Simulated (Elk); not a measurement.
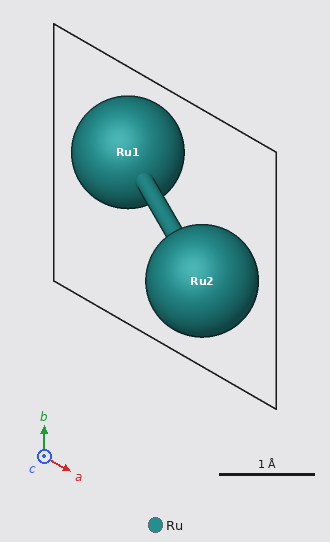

**Figure 1.** The input geometry (ball-and-stick view of the cell of the calculation, along the c axis; atoms are numbered from 1 in the order of the input).

# Run report: Ru, single-point calculation

The run: single-point calculation of Ru (P6₃/mmc, 2 atoms in the cell). Method and program: DFT, LDA (Perdew-Wang), all-electron APW+lo, Dirac cores, scalar-relativistic bands; ground state, no spin polarisation (Elk 11.2.3 (patched build)).

The structure derives from an entry of the Crystallography Open Database.

Standard output:
```
┌─────────────────────────────────┐
│ Elk code version 11.2.3 started │
└─────────────────────────────────┘

┌──────────────────┐
│ Current task : 0 │
└──────────────────┘

Info(findsymcrys): atomic basis shift (lattice) :
   0.000000000      0.5000000000       0.000000000
See GEOMETRY.OUT for new atomic positions

┌──────────────────┐
│ Elk code stopped │
└──────────────────┘
```

INFO.OUT (set-up, first and last loops):
```
┌─────────────────────────┐
│ Elk code version 11.2.3 │
└─────────────────────────┘

All units are atomic (Hartree, Bohr, etc.)

┌─────────────────────────────────────────────────┐
│ Ground-state run starting from atomic densities │
└─────────────────────────────────────────────────┘

Lattice vectors :
   5.113220948       0.000000000       0.000000000
  -2.556610474       4.428179236       0.000000000
   0.000000000       0.000000000       8.091618293

Reciprocal lattice vectors :
   1.228811618      0.7094547185      -0.000000000
   0.000000000       1.418909437       0.000000000
   0.000000000      -0.000000000      0.7765054010

Unit cell volume      :    183.2125158
Brillouin zone volume :    1.353893387

Muffin-tin inner radius fraction :   0.1000000000E-01

Nuclei treated as point charges

Species : 1 (Ru)
 parameters loaded from : Ru.in
 name : ruthenium
 nuclear charge    :   -44.00000000
 electronic charge :    44.00000000
 atomic mass :    184239.3393
 muffin-tin radius :    2.300000000
 number of radial points in muffin-tin :    897
 inner part over the whole radius :   0.9622350266E-02
 number on inner part of muffin-tin    :    641
 approximate nuclear radius :   0.8462081736E-04
 number of mesh points to nuclear radius :    334
 atomic positions (lattice), magnetic fields (Cartesian) :
  1 :   0.33333333  0.16666667  0.25000000    0.00000000  0.00000000  0.00000000
  2 :  -0.33333333 -0.16666667 -0.25000000    0.00000000  0.00000000  0.00000000

Total number of atoms per unit cell :    2
Total muffin-tin volume :    101.9300208
 ratio of muffin-tin to unit cell volume :   0.5563485683

Spin treatment :
 spin-unpolarised

Number of Bravais lattice symmetries :   24
Number of crystal symmetries         :   24
Crystal has inversion symmetry
Real symmetric eigensolver will be used

k-point grid :     12    12     6
k-point offset :    0.000000000       0.000000000       0.000000000
k-point set is reduced with full crystal symmetry group
Total number of k-points :       76

Muffin-tin radius times maximum |G+k| :    7.500000000
 using average radius
Maximum |G+k| for APW functions       :    3.260869565
Maximum (1/2)|G+k|²                   :    5.316635161
Maximum |G| for potential and density :    14.00000000
Constant for pseudocharge density :    8
 order of it for each species :   15
 order of it for pair densities of each species (exact exchange by exxq0 0: 16) :   11
Radial integration step length :    4

G-vector grid sizes :     24    24    40
Number of G-vectors :     8497

Maximum angular momentum used for
 APW functions            :    9
 outer part of muffin-tin :    7
 inner part of muffin-tin :    2

Total nuclear charge    :   -88.00000000
Total core charge       :    56.00000000
Total valence charge    :    32.00000000
Total excess charge     :    0.000000000
Total electronic charge :    88.00000000

Effective Wigner radius, rₛ :   0.7921266393

Number of empty states         :     10
Total number of valence states :     27
Total number of core states    :     56

Third-order local-orbitals added for an l without core states : T
Total number of local-orbitals :     36

Exchange-correlation functional :      3     0     0
 Perdew-Wang/Ceperley-Alder, Phys. Rev. B 45, 13244 (1992)
 gradient requirement :    0
 local density approximation (LDA)

Smearing type :    3
 Fermi-Dirac
Smearing width :   0.1000000000E-02
Effective electronic temperature (K) :    315.7750248

Mixing type :    3
 Broyden mixing, J. Phys. A: Math. Gen. 17, L317 (1984)

Kohn-Sham potential initialised from atomic data

┌──────────────────────────────┐
│ Self-consistent loop started │
└──────────────────────────────┘

┌─────────────────┐
│ Loop number : 1 │
└─────────────────┘

Energies :
 Fermi                       :     0.34800998770343
 sum of occupied eigenvalues :     -5396.3251291409
 electron kinetic            :      9407.2153754700
 core electron kinetic       :      9153.1183610336
 Coulomb                     :     -18204.839096385
 Coulomb potential           :     -14467.768691121
 nuclear-nuclear             :     -1240.1910611081
 electron-nuclear            :     -19499.368740427
 Hartree                     :      2534.7207051498
 Madelung                    :     -10970.954750825
 xc potential                :     -335.77181349028
 exchange                    :     -249.84020216363
 correlation                 :     -8.2563075368349
 electron entropic           :    -0.15196795794998E-03
 total energy                :     -9055.7203825837

Charges :
 core                        :    56.00000000
 valence                     :    32.00000000
 interstitial                :    4.351223622
 muffin-tins (core leakage)
  species : 1 (Ru)
   atom 1                    :    41.82438819     ( -0.5831656829E-06)
   atom 2                    :    41.82438819     ( -0.5831656829E-06)
 total in muffin-tins        :    83.64877638
 total calculated charge     :    87.99883698
 total charge                :    88.00000000
 error                       :   0.1163024010E-02

[... loops left out ...]

┌──────────────────┐
│ Loop number : 15 │
└──────────────────┘

Energies :
 Fermi                       :     0.49767117578229
 sum of occupied eigenvalues :     -5387.3813749683
 electron kinetic            :      9417.8761265257
 core electron kinetic       :      9154.1175477232
 Coulomb                     :     -18214.013209418
 Coulomb potential           :     -14462.265729981
 nuclear-nuclear             :     -1240.1910611081
 electron-nuclear            :     -19523.898125863
 Hartree                     :      2550.0759775524
 Madelung                    :     -10982.880344428
 xc potential                :     -342.99177151346
 exchange                    :     -250.45327994951
 correlation                 :     -8.2737690791425
 electron entropic           :    -0.11792134999921E-03
 total energy                :     -9054.8642498428

Charges :
 core                        :    56.00000000
 valence                     :    32.00000000
 interstitial                :    3.896694029
 muffin-tins (core leakage)
  species : 1 (Ru)
   atom 1                    :    42.05165299     ( -0.6187310007E-06)
   atom 2                    :    42.05165299     ( -0.6187310007E-06)
 total in muffin-tins        :    84.10330597
 total calculated charge     :    87.99880836
 total charge                :    88.00000000
 error                       :   0.1191643657E-02

┌──────────────────────────────┐
│ Self-consistent loop stopped │
└──────────────────────────────┘

Wrote STATE.OUT
```

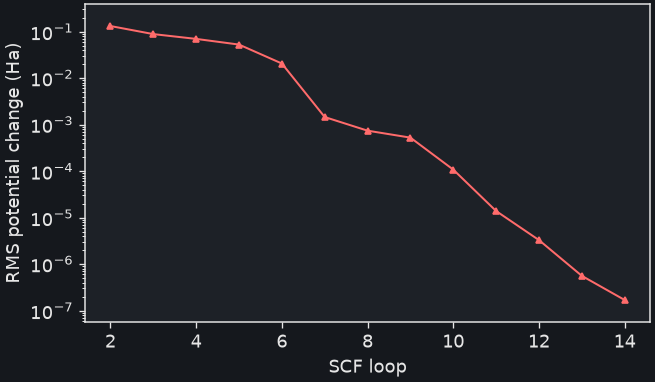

**Figure 2.** Convergence of the self-consistent field: RMS potential change against the SCF loop. The residual falls at every step.

This output came from the following input.

Input (elk.in):
```
tasks
  0

xctype
  3

rgkmax
  7.5

gmaxvr
  14.0

lmaxapw
  9

lmaxo
  7

lmaxi
  2

nrmtscf
  1.5

lradstp
  4

nempty
  5

epspot
  1e-06

epsengy
  0.0001

maxscl
  150

swidth
  0.001

sppath
  './'

avec
  5.11322094805 0.00000000000 0.00000000000
  -2.55661047403 4.42817923616 0.00000000000
  0.00000000000 0.00000000000 8.09161829304

atoms
  1
  'Ru.in'
  2
  0.333333333333 0.666666666667 0.250000000000   0.000 0.000 0.000
  0.666666666667 0.333333333333 0.750000000000   0.000 0.000 0.000

ngridk
  12 12 6
```

Launch command:
```bash
OMP_NUM_THREADS=1 elk
```

Results in brief:

| quantity | value |
| --- | --- |
| outcome | converged |
| space group (tolerance 0.01 Å) | P6₃/mmc (194) |
| total energy | −9054.864250 hartree |
| Fermi energy | 0.497671 hartree |
| hardware | 1 thread of Arm Neoverse V2, 24 GiB of memory available, shared host |
| wall time | 15 s |
| peak memory | 0.06 GiB |
